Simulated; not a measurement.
# CdF₂: phonon dispersion

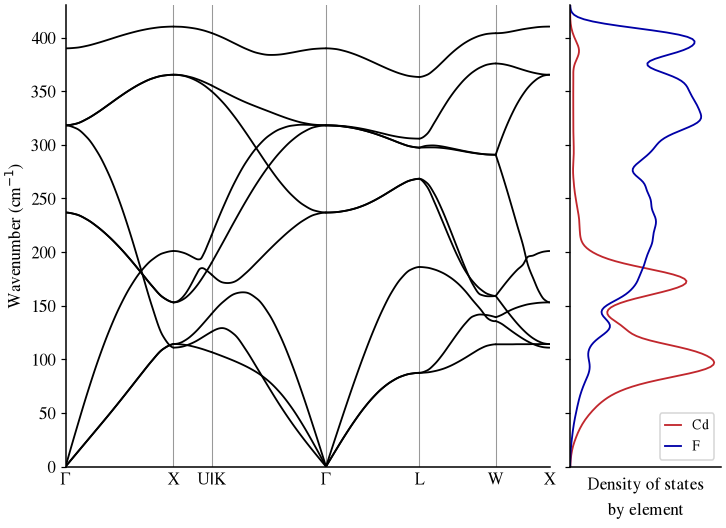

CdF₂, cubic, space group Fm3̄m (No. 225), with a = 5.298 Å. The plot shows phonons computed with LDA by density-functional perturbation theory on 3 × 3 × 3 wavevectors (a plane-wave cutoff of 420 eV and 9 × 9 × 9 k-points), at the computed lattice constants. The density of states beside it is slightly smoothed.

In the lowest 30 % of the frequency range Cd has 84 % of the density of states, in the highest quarter F has 96 %. The slopes of the acoustic branches next to Γ give speeds of sound towards X of 1.9 km/s for the two transverse waves and 5.5 km/s for the longitudinal one. Along Γ–L, for example, the two lowest branches coincide: they are the transverse acoustic pair, which reaches 87.4 cm⁻¹ at L. The LO–TO splitting is included. It puts the highest mode at Γ, approached from X, at 390 cm⁻¹; without it all modes there would lie at 318 cm⁻¹ or below.

```
point                            frequencies (cm⁻¹)
    Γ             0.0 (3×), 237 (2×), 318 (3×), 390
    X   111, 114 (2×), 153 (2×), 201, 365 (2×), 410
 U, K   107, 126, 142, 179, 190, 216, 350, 355, 404
    L  87.4 (2×), 186, 268 (2×), 297 (2×), 306, 363
    W   114, 136, 139, 159 (2×), 291 (2×), 376, 404
```

Measured cost: 80 s on 4 threads of Arm Neoverse V1, shared host (DFPT phonons, LDA, CdF2, 3 atoms, k-mesh 9×9×9, cutoff 420 eV, q-mesh 3×3×3).
